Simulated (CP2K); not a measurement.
**C (slab): density, localisation and related maps**

Input file:

```
&GLOBAL
  PROJECT c_workfunction
  RUN_TYPE ENERGY_FORCE
  PRINT_LEVEL LOW
&END GLOBAL
&FORCE_EVAL
  METHOD QS
  &DFT
    BASIS_SET_FILE_NAME BASIS_MOLOPT_UZH
    POTENTIAL_FILE_NAME POTENTIAL_UZH
    &MGRID
      CUTOFF 450
      REL_CUTOFF 60
      NGRIDS 5
    &END MGRID
    &QS
      METHOD GPW
      EPS_DEFAULT 1.0E-10
    &END QS
    &KPOINTS
      SCHEME MONKHORST-PACK 12 12 1
      GAMMA_CENTERED T
      SYMMETRY T
      SYMMETRY_BACKEND SPGLIB
    &END KPOINTS
    &SCF
      SCF_GUESS ATOMIC
      EPS_SCF 1.0E-6
      MAX_SCF 100
      ADDED_MOS 14
      CHOLESKY OFF
      EPS_EIGVAL 1.0E-7
      &DIAGONALIZATION ON
        ALGORITHM STANDARD
      &END DIAGONALIZATION
      &MIXING ON
        METHOD BROYDEN_MIXING
        ALPHA 0.2
        BETA 1.5
        NBUFFER 8
      &END MIXING
      &SMEAR ON
        METHOD FERMI_DIRAC
        ELECTRONIC_TEMPERATURE [K] 580.226
      &END SMEAR
    &END SCF
    &XC
      &XC_FUNCTIONAL
        &GGA_X_PBE
        &END GGA_X_PBE
        &GGA_C_PBE
        &END GGA_C_PBE
      &END XC_FUNCTIONAL
    &END XC
    &PRINT
      &KPOINTS ON
      &END KPOINTS
      &MULLIKEN ON
      &END MULLIKEN
      &MO ON
        ENERGIES T
        OCCUPATION_NUMBERS T
        &EACH
          QS_SCF 0
        &END EACH
        ADD_LAST NUMERIC
      &END MO
      &LOWDIN ON
      &END LOWDIN
      &HIRSHFELD ON
        SHAPE_FUNCTION DENSITY
      &END HIRSHFELD
      &E_DENSITY_CUBE ON
        STRIDE 1
      &END E_DENSITY_CUBE
      &V_HARTREE_CUBE ON
        STRIDE 1
      &END V_HARTREE_CUBE
      &ELF_CUBE ON
        STRIDE 1
      &END ELF_CUBE
    &END PRINT
  &END DFT
  &SUBSYS
    &CELL
      ABC 2.4561701622 2.4561701622 23.5238033600
      ALPHA_BETA_GAMMA 90.0000000000 90.0000000000 119.9999999998
      PERIODIC XYZ
    &END CELL
    &COORD
      SCALED
      C   0.3333333300 0.6666666600 0.3188259945
      C   0.6666666700 0.3333333400 0.3188259945
      C   0.3333333300 0.6666666600 0.6811740055
      C   0.6666666700 0.3333333400 0.6811740055
    &END COORD
    &KIND C
      BASIS_SET TZVP-MOLOPT-PBE-GTH-q4
      POTENTIAL GTH-PBE-q4
    &END KIND
    &PRINT
      &ATOMIC_COORDINATES ON
      &END ATOMIC_COORDINATES
      &CELL ON
      &END CELL
    &END PRINT
  &END SUBSYS
  &PRINT
    &FORCES ON
    &END FORCES
  &END PRINT
&END FORCE_EVAL
```

Launched as:

```sh
OMP_NUM_THREADS=1 mpirun -n 2 cp2k.psmp -i c_workfunction.inp -o c_workfunction.out
```

Computed with Kohn-Sham DFT of a periodic cell, PBE, GTH-PBE with UZH-TZVP basis (CP2K 2026.2).

In a pseudopotential calculation such maps are meaningful between the atoms, not at the nuclei.

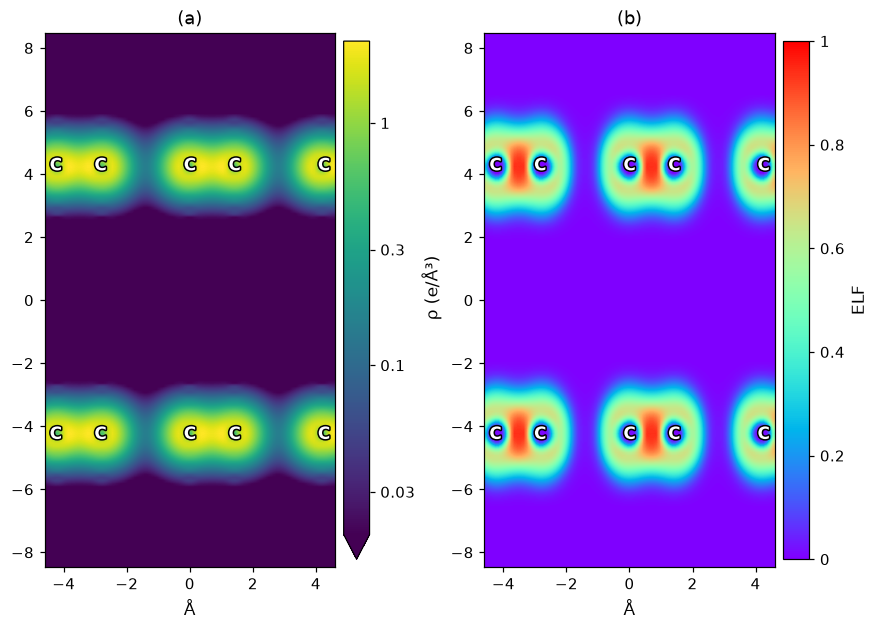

Figure 1. (a) valence charge density (pseudo); (b) ELF on the (110) plane of the calculation cell, a cut from vacuum to vacuum.

Interpret the plot.

The section cuts through C sites.
C–C (1.42 Å): ρ at the midpoint is about 2 e/Å³; the ELF peaks at about 0.95 between the atoms: a covalent bond.
The density dies away to nearly zero in the vacuum.

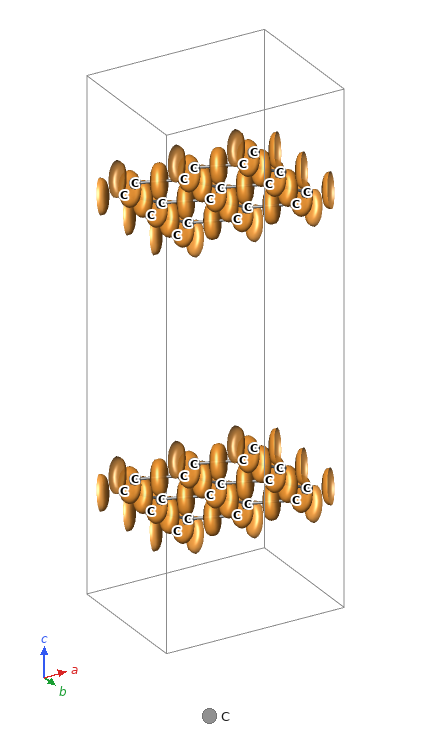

Figure 2. Isosurface of the electron localisation function at 0.85 (orange), seen at an oblique angle. Only the valence region is drawn (cores and ρ < 0.01 e/Å³ removed). Sticks mark near contacts.

What do the ELF domains correspond to?

At this value the surface marks out six regions between bonded C–C atoms (shared pairs), counted in one cell of 4 atoms. Counts are for one cell; the picture repeats the cell along the surface.

The CP2K run behind this took 21 s of wall time on 2 MPI ranks of Arm Neoverse V1. The host was shared with other jobs.
